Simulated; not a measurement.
AlSiH$_{3}$O$_{2}$: single-point calculation

The run: single-point calculation of AlSiH$_{3}$O$_{2}$. Method and program: RKS r2SCAN-D4/def2-TZVPP.

The geometry comes from this level: PBE0-D4/def2-TZVP.

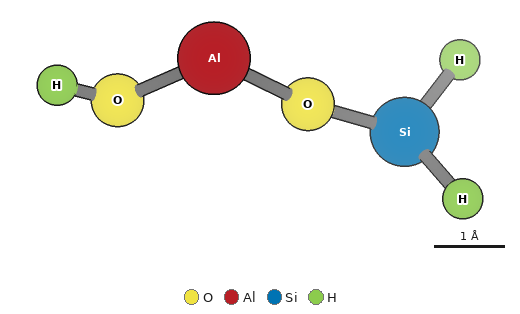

*The structure (ball-and-stick view, seen at a tilt). Sticks mark near contacts.*

Bond lengths as drawn: Al–O 1.72 to 1.79 Å, H–O 0.96 Å, H–Si 1.48 Å and O–Si 1.57 Å.

### Input
```yaml
crystal:
  periodic: [false, false, false]
  atoms:
    - {symbol: O, position_ang: [-2.173434, -0.562558, -1.069756]}
    - {symbol: Al, position_ang: [-0.976999, -1.284070, -0.066333]}
    - {symbol: O, position_ang: [0.237336, 0.018884, 0.133780]}
    - {symbol: Si, position_ang: [1.475163, 0.906547, 0.515174]}
    - {symbol: H, position_ang: [-2.945401, -1.066155, -1.327552]}
    - {symbol: H, position_ang: [1.592939, 1.397082, 1.911616]}
    - {symbol: H, position_ang: [2.790397, 0.590270, -0.096929]}
basis:
  gaussian: {orbitals: def2-TZVPP}
hamiltonian: {xc: r2scan, dispersion: d4}
```

Launched with:
```bash
dft run in.yaml --threads 2 --pin off --events-out ev --progress --plain --max-ram 4352MiB
```

### What the program printed
```
Functional definition: r2SCAN
  name "r2SCAN"
  cite "Furness, Kaplan, Ning, Perdew & Sun, J. Phys. Chem. Lett. 11, 8208 (2020) doi:10.1021/acs.jpclett.0c02405"
  cite "Furness, Kaplan, Ning, Perdew & Sun, J. Phys. Chem. Lett. 11, 9248 (2020) doi:10.1021/acs.jpclett.0c03077"
  parent r2scan
  parameter k0 = 0.174
  parameter k1 = 0.065
  parameter a1 = 4.9479
  exchange = r2scan_x(k0 = k0, k1 = k1, a1 = a1)
  correlation = r2scan_c
1036 factors; their error is unknown
mean field evaluation 1: about -18603.4714 eV, gradient 9.0e1 eV
mean field evaluation 2: about -18386.7689 eV, gradient 2.5e2 eV
mean field evaluation 4: about -18602.9795 eV, gradient 5.6e1 eV
mean field evaluation 8: about -18616.5452 eV, gradient 1.3e1 eV
mean field evaluation 16: about -18617.5694 eV, gradient 5.8e-2 eV
mean field evaluation 32: about -18616.4510 eV, gradient 7.8e-5 eV
mean field -18617.54906277 eV, -684.1823086289 hartree, gradient 4.7e-5 eV, S^2 0.000000; 1 other end points of the search recorded, 0 dependent functions left out
reference -18617.54907524 eV, -684.1823090870 hartree; 23, 23 occupied and 165, 165 virtual orbitals, 1036 factors
Total energy: -18617.58415655 eV, -684.1835983016 hartree
```

### Key numbers

| quantity | value |
| --- | --- |
| outcome | converged |
| total energy | −18617.5842 eV |
| mean-field energy | −18617.5491 eV |
| dispersion energy | −0.0351 eV |
| SCF solution under orbital rotations | stable |
| hardware | 2 threads of AMD EPYC, 31 GiB of memory available, shared host |
| wall time | 8 s (CPU time 15 s) |
| peak memory | 0.23 GiB |
